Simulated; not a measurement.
# LiCoPO₄: which moments are parallel?

LiCoPO₄, orthorhombic, space group Pnma (No. 62). Collinear spins, PBEsol+U. Red arrows stand for moments up, blue ones for moments down; the arrows' direction in space is only a way to draw them. Other atoms are drawn small. Thin lines mark a cell that repeats in the calculation.

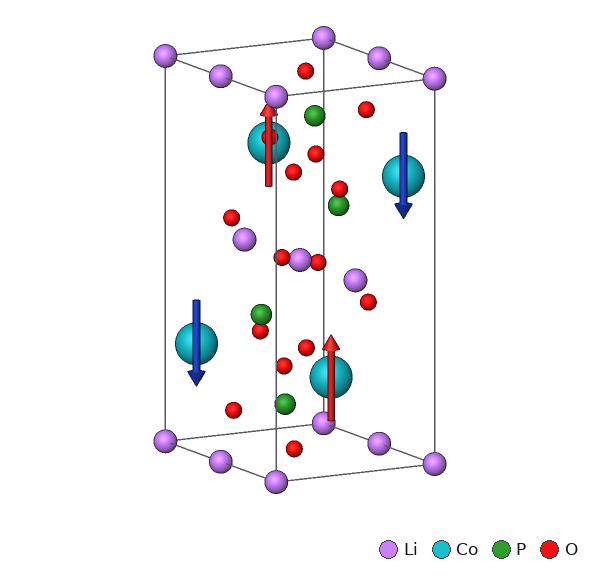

The Co atoms carry 2.56 μB each, as the program attributes them to the atoms. Counted once each, as many moments point up as down, so the order is antiferromagnetic. Seen from any one Co atom, all four Co at 3.82 Å are antiparallel; both Co at 4.70 Å are parallel; both Co at 5.41 Å are parallel. One run doesn't tell whether another order has a lower energy.

Run time: 5.5 s on 1 × NVIDIA GB200 with 32 threads of Arm Neoverse V2, shared host (SCF, PBEsol+U, spin-polarised, LiCoPO4, 28 atoms, k-mesh 4×6×6, cutoff 420 eV).
